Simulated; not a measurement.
# Single-point calculation of BeF$_{3}$ (charge +1)

BeF$_{3}$, charge +1, computed with RKS wPBEh/def2-SVPD.

Some settings of this run were made unusual or wrong on purpose. The geometry comes from this level: r2SCAN-D4/def2-TZVPD. Figures and captions count atoms from 1; the log counts them from 0 in places.

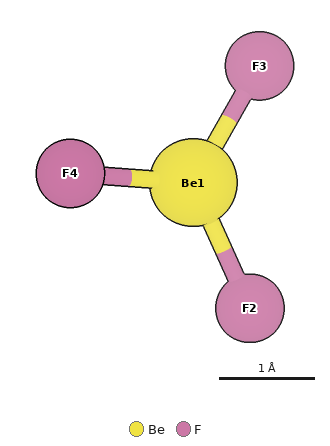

The input geometry (ball-and-stick view, seen at a tilt; atoms are numbered from 1 in the order of the input). Sticks mark near contacts. Bond lengths as drawn: Be–F 1.48 Å.

Input file
```yaml
crystal:
  periodic: [false, false, false]
  atoms:
    - {symbol: Be, position_ang: [0.000028, -0.000025, -0.000029]}
    - {symbol: F, position_ang: [0.158471, 1.458222, 0.172804]}
    - {symbol: F, position_ang: [-1.246490, -0.663675, 0.432649]}
    - {symbol: F, position_ang: [1.087991, -0.794511, -0.605424]}
basis:
  gaussian: {orbitals: def2-SVPD}
total_charge: 1
hamiltonian: {xc: {name: wPBEh}}
scf: {lower_state_search: off}
output: {forces: true}
```

Launched with:
```bash
dft run in.yaml --threads 4 --pin off --events-out ev --progress --plain --max-ram 3916MiB
```

What the program printed
```
Functional definition: wPBEh
  name "wPBEh"
  cite "Heyd, Scuseria & Ernzerhof, J. Chem. Phys. 118, 8207 (2003) doi:10.1063/1.1564060"
  cite "Krukau, Vydrov, Izmaylov & Scuseria, J. Chem. Phys. 125, 224106 (2006) doi:10.1063/1.2404663"
  cite "Heyd & Scuseria, J. Chem. Phys. 120, 7274 (2004) doi:10.1063/1.1668634"
  cite "Ernzerhof & Perdew, J. Chem. Phys. 109, 3313 (1998) doi:10.1063/1.476928"
  cite "Perdew, Burke & Ernzerhof, Phys. Rev. Lett. 77, 3865 (1996) doi:10.1103/PhysRevLett.77.3865"
  parent pbe
  parameter a = 0.25
  parameter omega = 0.11/bohr
  exchange = wpbe_x - a*pbe_x_sr(omega) + a*exact_x_sr(omega)
  correlation = pbe_c
these checks for a lower state are left out or cut short: stability, starts, cluster_reference, orbital_swaps, neighbouring_geometries, increment
707 factors; their error is unknown
88 factors; integrals over basis functions are off by at most 2.9e-6 eV
mean field evaluation 1: about -8518.6636 eV, gradient 5.4e1 eV
mean field evaluation 2: about -8516.4683 eV, gradient 6.7e1 eV
mean field evaluation 4: about -8522.1587 eV, gradient 2.1e1 eV
mean field evaluation 8: about -8523.0645 eV, gradient 7.6e-2 eV
mean field evaluation 16: about -8523.1164 eV, gradient 1.8e-4 eV
mean field -8523.11644993 eV, -313.2187523593 hartree, gradient 4.9e-6 eV, S^2 0.000000; 0 other end points of the search recorded, 0 dependent functions left out
the calculation of the forces begins
reference -8523.11650741 eV, -313.2187544716 hartree; 15, 15 occupied and 66, 66 virtual orbitals, 707 factors
Total energy: -8523.11650741 eV, -313.2187544716 hartree
Atom 0 at     0.000028    -0.000025    -0.000029 Å, force    -0.000084     0.000246     0.000088 eV/Å
Atom 1 at     0.158471     1.458222     0.172804 Å, force     0.035281     0.326003     0.038692 eV/Å
Atom 2 at    -1.246490    -0.663675     0.432649 Å, force    -0.278952    -0.148303     0.096855 eV/Å
Atom 3 at     1.087991    -0.794511    -0.605424 Å, force     0.243756    -0.177947    -0.135635 eV/Å
Dipole moment:     0.000008    -0.000009    -0.000022 e Å
Checks for a lower state left out: stability, starts, cluster_reference, orbital_swaps, neighbouring_geometries, increment
```

What the run reported

- outcome: converged
- total energy: −8523.1165 eV
- largest force (length of the vector): 0.331 eV/Å
- hardware: 4 threads of Arm Neoverse V1, 23 GiB of memory available, shared host
- peak memory: 0.29 GiB

The input was spoiled on purpose: charge. The program still converged, but the numbers can't be taken as results for the intended system.

The run behind this (4 atoms in its input) took 0.5 s of wall time on 4 threads of Arm Neoverse V1. The machine was shared, so the time is rough. The program was a development build.
